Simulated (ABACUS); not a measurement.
Band-structure run of NaCl

NaCl (Fm-3m, 2 atoms in the cell), computed with Kohn-Sham DFT of a periodic cell, M06-L, SG15 ONCV 1.2 PBE, no spin polarisation (ABACUS 3.10.1).

The structure derives from a Materials Project entry. It belongs to a series of runs on one base structure; here: bands on the converged density.

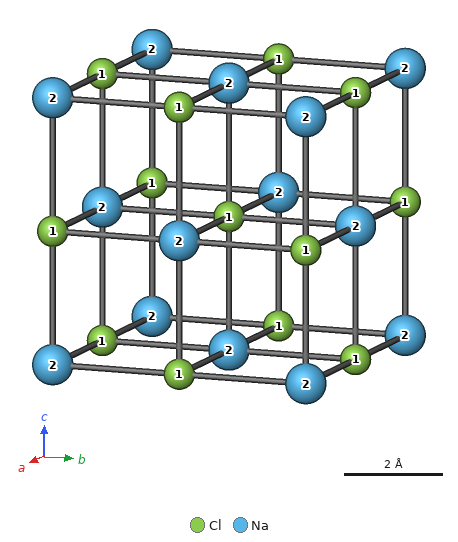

Figure 1. The structure (ball-and-stick view of the cell 4 times as large as that of the calculation, set on its symmetry axes, seen slightly off an axis; atoms are numbered from 1 in the order of the input).

### Summary

```tsv
quantity	value
outcome	converged
space group (tolerance 0.01 Å)	Fm-3m (225)
electrons treated	16
Fermi energy of the self-consistent step	5.643 eV
gap on the band path	6.02 eV
hardware	4 threads of Intel Xeon (Sapphire Rapids), 16 GiB of memory available, shared host
wall time	51 s (CPU time 3.4 min)
peak memory	0.56 GiB
```

### Input
```
INPUT_PARAMETERS
suffix              NaCl
calculation         nscf
basis_type          pw
pseudo_dir          ./
symmetry            -1
dft_functional      MGGA_X_M06_L+MGGA_C_M06_L
ecutwfc             103.0
pseudo_rcut         10
nspin               1
nbands              18
ks_solver           dav
smearing_method     fd
smearing_sigma      0.00367493
scf_thr             1e-08
scf_nmax            100
mixing_type         broyden
mixing_beta         0.7
mixing_tau          1
init_chg            file
pw_diag_thr         1e-07
out_band            1
kpar                4
```

### File STRU
```
ATOMIC_SPECIES
Cl 35.4500 Cl_ONCV_PBE-1.2.upf
Na 22.9898 Na_ONCV_PBE-1.2.upf

LATTICE_CONSTANT
1.8897261246

LATTICE_VECTORS
0.0000000000 2.7940632200 2.7940632200
2.7940632200 0.0000000000 2.7940632200
2.7940632200 2.7940632200 0.0000000000

ATOMIC_POSITIONS
Direct

Cl
0.0
1
0.5000000000 0.5000000000 0.5000000000 1 1 1

Na
0.0
1
0.0000000000 0.0000000000 0.0000000000 1 1 1
```

### File KPT
```
K_POINTS
12
Line
0.00000000 0.00000000 0.00000000 10 // G
0.50000000 0.00000000 0.50000000 10 // X
0.50000000 0.25000000 0.75000000 10 // W
0.37500000 0.37500000 0.75000000 10 // K
0.00000000 0.00000000 0.00000000 10 // G
0.50000000 0.50000000 0.50000000 10 // L
0.62500000 0.25000000 0.62500000 10 // U
0.50000000 0.25000000 0.75000000 10 // W
0.50000000 0.50000000 0.50000000 10 // L
0.37500000 0.37500000 0.75000000 1 // K
0.62500000 0.25000000 0.62500000 10 // U
0.50000000 0.00000000 0.50000000 1 // X
```

Launch command:
```bash
OMP_NUM_THREADS=1 mpirun -np 4 abacus > log
```

### The program's output
```
ABACUS v3.10.1

               Atomic-orbital Based Ab-initio Computation at UStc

 ------------------------------------------------------------------------------------

 READING GENERAL INFORMATION
                           global_out_dir = OUT.NaCl/
                           global_in_card = INPUT
                               pseudo_dir = ./
                              orbital_dir =
                                    DSIZE = 4
                                    GSIZE = 1

 READING UNITCELL INFORMATION
                                    ntype = 2
                  lattice constant (Bohr) = 1.88973
              lattice constant (Angstrom) = 1

 READING ATOM TYPE 1
                               atom label = Cl
                      L=0, number of zeta = 1
                      L=1, number of zeta = 1
                      L=2, number of zeta = 1
             number of atom for this type = 1

 READING ATOM TYPE 2
                               atom label = Na
                      L=0, number of zeta = 1
                      L=1, number of zeta = 1
                      L=2, number of zeta = 1
             number of atom for this type = 1

                        TOTAL ATOM NUMBER = 2
DIRECT COORDINATES
    atom                   x                   y                   z     mag                  vx                  vy                  vz
taud_Cl1            0.5000000000        0.5000000000        0.5000000000  0.0000        0.0000000000        0.0000000000        0.0000000000
taud_Na1            0.0000000000        0.0000000000        0.0000000000  0.0000        0.0000000000        0.0000000000        0.0000000000

                          Volume (Bohr^3) = 294.398
                             Volume (A^3) = 43.6253

 Lattice vectors: (Cartesian coordinate: in unit of a_0)
                   +0            +2.79406            +2.79406
             +2.79406                  +0            +2.79406
             +2.79406            +2.79406                  +0
 Reciprocal vectors: (Cartesian coordinate: in unit of 2 pi/a_0)
            -0.178951           +0.178951           +0.178951
            +0.178951           -0.178951           +0.178951
            +0.178951           +0.178951           -0.178951
 The esolver type has been set to : ksdft_pw

                PAO radial cut off (Bohr) = 10

 Read in pseudopotential file is Cl_ONCV_PBE-1.2.upf
                     pseudopotential type = NC
          exchange-correlation functional = PBE
                 nonlocal core correction = 0
                        valence electrons = 7
                                     lmax = 1
                           number of zeta = 0
                     number of projectors = 4
                           L of projector = 0
                           L of projector = 0
                           L of projector = 1
                           L of projector = 1
 XC functional updated to : MGGA_X_M06_L+MGGA_C_M06_L
          exchange-correlation functional = MGGA_X_M06_L+MGGA_C_M06_L
                PAO radial cut off (Bohr) = 10

 Read in pseudopotential file is Na_ONCV_PBE-1.2.upf
                     pseudopotential type = NC
          exchange-correlation functional = PBE
                 nonlocal core correction = 0
                        valence electrons = 9
                                     lmax = 1
                           number of zeta = 0
                     number of projectors = 4
                           L of projector = 0
                           L of projector = 0
                           L of projector = 1
                           L of projector = 1
 XC functional updated to : MGGA_X_M06_L+MGGA_C_M06_L
          exchange-correlation functional = MGGA_X_M06_L+MGGA_C_M06_L
     initial pseudo atomic orbital number = 0

 SETUP THE ELECTRONS NUMBER
            electron number of element Cl = 7
      total electron number of element Cl = 7
            electron number of element Na = 9
      total electron number of element Na = 9
            AUTOSET number of electrons:  = 16
                           occupied bands = 8
                                   NBANDS = 18
                                   NLOCAL = 18

%%%%%%%%%%%%%%%%%%%%%%%%%%%%%%%%%%%%%%%%%%%%%%%%%%%%%%%%%%%%%%%%%%%%%%%%%%%%%%%%%%%%%%%%%%%%%%%%%%%%%%%%%%
 Warning: the number of valence electrons in pseudopotential > 1 for Na: [Ne] 3s1
 Pseudopotentials with additional electrons can yield (more) accurate outcomes, but may be less efficient.
 If you're confident that your chosen pseudopotential is appropriate, you can safely ignore this warning.
%%%%%%%%%%%%%%%%%%%%%%%%%%%%%%%%%%%%%%%%%%%%%%%%%%%%%%%%%%%%%%%%%%%%%%%%%%%%%%%%%%%%%%%%%%%%%%%%%%%%%%%%%%

 SETUP THE PLANE WAVE BASIS
 energy cutoff for charge/potential (unit:Ry) = 412
            fft grid for charge/potential = [ 50, 50, 50 ]
                        fft grid division = [ 1, 1, 1 ]
        big fft grid for charge/potential = [ 50, 50, 50 ]
                                     nbxx = 125000
                                     nrxx = 125000

 SETUP PLANE WAVES FOR CHARGE/POTENTIAL
                    number of plane waves = 41559
                         number of sticks = 1585

 PARALLEL PW FOR CHARGE/POTENTIAL
     PROC   COLUMNS(POT)             PW
        1           1585          41559
 --------------- sum -------------------
        1           1585          41559
                            number of |g| = 390
                                  max |g| = 37.2432
                                  min |g| = 0

----------- Double Check Mixing Parameters Begin ------------
mixing_type: broyden
mixing_beta: 0.7
mixing_gg0: 1
mixing_gg0_min: 0.1
mixing_ndim: 8
----------- Double Check Mixing Parameters End ------------

 SETUP K-POINTS
                                    nspin = 1
                                   nkstot = 102
K-POINTS DIRECT COORDINATES
 KPOINTS    DIRECT_X    DIRECT_Y    DIRECT_Z  WEIGHT
       1  0.00000000  0.00000000  0.00000000  1.0000
       2  0.05000000  0.00000000  0.05000000  1.0000
       3  0.10000000  0.00000000  0.10000000  1.0000
       4  0.15000000  0.00000000  0.15000000  1.0000
       5  0.20000000  0.00000000  0.20000000  1.0000
       6  0.25000000  0.00000000  0.25000000  1.0000
       7  0.30000000  0.00000000  0.30000000  1.0000
       8  0.35000000  0.00000000  0.35000000  1.0000
       9  0.40000000  0.00000000  0.40000000  1.0000
      10  0.45000000  0.00000000  0.45000000  1.0000
      11  0.50000000  0.00000000  0.50000000  1.0000
      12  0.50000000  0.02500000  0.52500000  1.0000
      13  0.50000000  0.05000000  0.55000000  1.0000
      14  0.50000000  0.07500000  0.57500000  1.0000
      15  0.50000000  0.10000000  0.60000000  1.0000
      16  0.50000000  0.12500000  0.62500000  1.0000
      17  0.50000000  0.15000000  0.65000000  1.0000
      18  0.50000000  0.17500000  0.67500000  1.0000
      19  0.50000000  0.20000000  0.70000000  1.0000
      20  0.50000000  0.22500000  0.72500000  1.0000
      21  0.50000000  0.25000000  0.75000000  1.0000
      22  0.48750000  0.26250000  0.75000000  1.0000
      23  0.47500000  0.27500000  0.75000000  1.0000
      24  0.46250000  0.28750000  0.75000000  1.0000
      25  0.45000000  0.30000000  0.75000000  1.0000
      26  0.43750000  0.31250000  0.75000000  1.0000
      27  0.42500000  0.32500000  0.75000000  1.0000
      28  0.41250000  0.33750000  0.75000000  1.0000
      29  0.40000000  0.35000000  0.75000000  1.0000
      30  0.38750000  0.36250000  0.75000000  1.0000
[... 72 further k points ...]

           k-point number in this process = 26
       minimum distributed K point number = 25

[... K-POINTS CARTESIAN COORDINATES: 26 rows ...]

[... K-POINTS DIRECT COORDINATES: 26 rows ...]

 SETUP PLANE WAVES FOR WAVE FUNCTIONS
     energy cutoff for wavefunc (unit:Ry) = 103
              fft grid for wave functions = [ 50, 50, 50 ]
                    number of plane waves = 6231
                         number of sticks = 439

 PARALLEL PW FOR WAVE FUNCTIONS
     PROC   COLUMNS(POT)             PW
        1            439           6231
 --------------- sum -------------------
        1            439           6231

 SETUP NONLOCAL PSEUDOPOTENTIALS IN PLANE WAVE BASIS
 Cl non-local projectors:
 projector 1 L=0
 projector 2 L=0
 projector 3 L=1
 projector 4 L=1
 Na non-local projectors:
 projector 1 L=0
 projector 2 L=0
 projector 3 L=1
 projector 4 L=1
      TOTAL NUMBER OF NONLOCAL PROJECTORS = 16

 Init Non-Local PseudoPotential table :
 Init Non-Local-Pseudopotential done.

                                     npwx = 5218

 -------------------------------------------
 NONSELF-CONSISTENT
 -------------------------------------------
                                 init_chg = file
 try to read charge from file
 Read in the charge density: OUT.NaCl//NaCl-CHARGE-DENSITY.restart
 try to read kinetic energy density from file
 Read in the kinetic energy density: OUT.NaCl//NaCl-TAU-DENSITY.restart

 PW ALGORITHM --------------- ION=   1  ELEC=   1--------------------------------

 k(1/102) Iter steps (avg)=12 threshold=1e-07

 k(2/102) Iter steps (avg)=12 threshold=1e-07

 k(3/102) Iter steps (avg)=13 threshold=1e-07

 k(4/102) Iter steps (avg)=14 threshold=1e-07

 k(5/102) Iter steps (avg)=15 threshold=1e-07

 k(6/102) Iter steps (avg)=19 threshold=1e-07
 k(7/102) Iter steps (avg)=20 threshold=1e-07
 k(8/102) Iter steps (avg)=17 threshold=1e-07

 k(9/102) Iter steps (avg)=22 threshold=1e-07
 k(10/102) Iter steps (avg)=22 threshold=1e-07

 k(11/102) Iter steps (avg)=20 threshold=1e-07
 k(12/102) Iter steps (avg)=20 threshold=1e-07
 k(13/102) Iter steps (avg)=20 threshold=1e-07
 k(14/102) Iter steps (avg)=19 threshold=1e-07
 k(15/102) Iter steps (avg)=22 threshold=1e-07
 k(16/102) Iter steps (avg)=22 threshold=1e-07
 k(17/102) Iter steps (avg)=21 threshold=1e-07
 k(18/102) Iter steps (avg)=22 threshold=1e-07
 k(19/102) Iter steps (avg)=21 threshold=1e-07
 k(20/102) Iter steps (avg)=23 threshold=1e-07
 k(21/102) Iter steps (avg)=22 threshold=1e-07
 k(22/102) Iter steps (avg)=23 threshold=1e-07
 k(23/102) Iter steps (avg)=23 threshold=1e-07
 k(24/102) Iter steps (avg)=23 threshold=1e-07
 k(25/102) Iter steps (avg)=20 threshold=1e-07
 k(26/102) Iter steps (avg)=20 threshold=1e-07
[... levels at 26 k points of this process ...]

 Density error is 0.00000000000
                          Error Threshold = 1.00000000000e-07
----------------------------------------------------------
     Energy           Rydberg                 eV
----------------------------------------------------------
 E_KohnSham     -115.8685767213      -1576.4728625597
 E_KS(sigma->0) -115.8685767213      -1576.4728625597
 E_Harris       -115.8685767213      -1576.4728625597
 E_band         -17.6627268702       -240.3137276518
 E_one_elec     -62.7259252419       -853.4299956124
 E_Hartree      35.1153284207        477.7685536625
 E_xc           -18.8132419762       -255.9672887287
 E_Ewald        -69.4447379239       -944.8441318811
 E_entropy(-TS) 0.0000000000         0.0000000000
 E_descf        0.0000000000         0.0000000000
 E_exx          0.0000000000         0.0000000000
 E_Fermi        0.2864720784         3.8976525842
----------------------------------------------------------

 charge density convergence is achieved
 final etot is -1576.4728626 eV
 EFERMI = 3.8976525842 eV

 STATE ENERGY(eV) AND OCCUPATIONS    NSPIN == 1
 1/26 kpoint (Cartesian) = 0.0000 0.0000 0.0000 (5065 pws)
       1       -49.2544      0.0196078
       2       -20.0155      0.0196078
       3       -20.0155      0.0196078
       4       -20.0155      0.0196078
       5       -12.0324      0.0196078
       6        1.14092      0.0196078
       7        1.14092      0.0196078
       8        1.14092      0.0196078
       9        7.15875    9.26652e-31
      10        12.9400    5.64372e-81
      11        12.9400    5.64371e-81
      12        12.9400    5.64371e-81
      13        14.8734        0.00000
      14        15.4862        0.00000
      15        15.4862        0.00000
      16        20.2602        0.00000
      17        20.2602        0.00000
      18        20.2602        0.00000

 2/26 kpoint (Cartesian) = 0.0000 0.017895 0.0000 (5125 pws)
       1       -49.2546      0.0196078
       2       -20.0161      0.0196078
       3       -20.0157      0.0196078
       4       -20.0157      0.0196078
       5       -12.0221      0.0196078
       6        1.07317      0.0196078
       7        1.12402      0.0196078
       8        1.12402      0.0196078
       9        7.26794    1.04340e-31
      10        12.6133    3.88712e-78
      11        13.0068    1.48320e-81
      12        13.0068    1.48320e-81
      13        15.2896        0.00000
      14        15.3331        0.00000
      15        15.5229        0.00000
      16        20.3240        0.00000
      17        20.3240        0.00000
      18        20.3876        0.00000

 3/26 kpoint (Cartesian) = 0.0000 0.035790 0.0000 (5141 pws)
       1       -49.2546      0.0196078
       2       -20.0178      0.0196078
       3       -20.0161      0.0196078
       4       -20.0161      0.0196078
       5       -11.9926      0.0196078
       6       0.888791      0.0196078
       7        1.07568      0.0196078
       8        1.07568      0.0196078
       9        7.57653    2.17831e-34
      10        11.9989    8.43868e-73
      11        13.2044    2.85349e-83
      12        13.2044    2.85349e-83
      13        14.9257        0.00000
      14        15.6325        0.00000
      15        16.1725        0.00000
      16        20.5167        0.00000
      17        20.5167        0.00000
      18        20.7416        0.00000

 4/26 kpoint (Cartesian) = 0.0000 0.053685 0.0000 (5157 pws)
       1       -49.2545      0.0196078
       2       -20.0201      0.0196078
       3       -20.0168      0.0196078
       4       -20.0168      0.0196078
       5       -11.9470      0.0196078
       6       0.631349      0.0196078
       7        1.00224      0.0196078
       8        1.00224      0.0196078
       9        8.03665    2.19552e-38
      10        11.3740    2.25934e-67
      11        13.5227    4.89882e-86
      12        13.5227    4.89882e-86
      13        14.3709        0.00000
      14        15.8117        0.00000
      15        17.2430        0.00000
      16        20.8376        0.00000
      17        20.8376        0.00000
      18        21.2692        0.00000

 5/26 kpoint (Cartesian) = 0.0000 0.071580 0.0000 (5185 pws)
       1       -49.2545      0.0196078
       2       -20.0228      0.0196078
       3       -20.0177      0.0196078
       4       -20.0177      0.0196078
       5       -11.8906      0.0196078
       6       0.346915      0.0196078
       7       0.912682      0.0196078
       8       0.912682      0.0196078
       9        8.59268    3.25021e-43
      10        10.8067    1.91226e-62
      11        13.7700    3.48392e-88
      12        13.9480        0.00000
      13        13.9480        0.00000
      14        16.0544        0.00000
      15        18.4302        0.00000
      16        21.2818        0.00000
      17        21.2818        0.00000
      18        21.9343        0.00000

 6/26 kpoint (Cartesian) = 0.0000 0.089475 0.0000 (5201 pws)
       1       -49.2545      0.0196078
       2       -20.0253      0.0196078
       3       -20.0186      0.0196078
       4       -20.0186      0.0196078
       5       -11.8293      0.0196078
       6      0.0716537      0.0196078
       7       0.817008      0.0196078
       8       0.817008      0.0196078
       9        9.18739    2.21983e-48
      10        10.3165    3.45787e-58
      11        13.2059    2.76590e-83
      12        14.4637        0.00000
      13        14.4637        0.00000
      14        16.3506        0.00000
      15        19.7088        0.00000
      16        21.8127        0.00000
      17        21.8127        0.00000
      18        22.7156        0.00000

[... levels at 20 further k points ...]

 --------------------------------------------
 !FINAL_ETOT_IS -1576.472862559689 eV
 --------------------------------------------

 Output bands in file: OUT.NaCl/BANDS_1.dat
```

### Standard output
```
ABACUS v3.10.1

               Atomic-orbital Based Ab-initio Computation at UStc

 dft_functional readin is: MGGA_X_M06_L+MGGA_C_M06_L
 dft_functional in pseudopot file is: PBE
 Please make sure this is what you need
 dft_functional readin is: MGGA_X_M06_L+MGGA_C_M06_L
 dft_functional in pseudopot file is: PBE
 Please make sure this is what you need

%%%%%%%%%%%%%%%%%%%%%%%%%%%%%%%%%%%%%%%%%%%%%%%%%%%%%%%%%%%%%%%%%%%%%%%%%%%%%%%%%%%%%%%%%%%%%%%%%%%%%%%%%
 Warning: the number of valence electrons in pseudopotential > 1 for Na: [Ne] 3s1
 Pseudopotentials with additional electrons can yield (more) accurate outcomes, but may be less efficient.
 If you're confident that your chosen pseudopotential is appropriate, you can safely ignore this warning.
%%%%%%%%%%%%%%%%%%%%%%%%%%%%%%%%%%%%%%%%%%%%%%%%%%%%%%%%%%%%%%%%%%%%%%%%%%%%%%%%%%%%%%%%%%%%%%%%%%%%%%%%%

 UNIFORM GRID DIM        : 50 * 50 * 50
 UNIFORM GRID DIM(BIG)   : 50 * 50 * 50
func,idMGGA_X_M06_L 203
func,idMGGA_C_M06_L 233
 ---------------------------------------------------------
 ---------------------------------------------------------
 SPIN    KPOINTS         PROCESSORS  THREADS
 1       102             4           4
 ---------------------------------------------------------
 Use plane wave basis
 ---------------------------------------------------------
 ELEMENT NATOM       XC
 Cl      1
 Na      1
 ---------------------------------------------------------
 Initial plane wave basis and FFT box
 ---------------------------------------------------------
 -------------------------------------------
 NONSELF-CONSISTENT :
 -------------------------------------------
 START CHARGE      : file
 ITER       ETOT/eV          EDIFF/eV         DRHO         DKIN     TIME/s
 DA1     -1.57647286e+03   0.00000000e+00   0.0000e+00   0.0000e+00  50.63
```
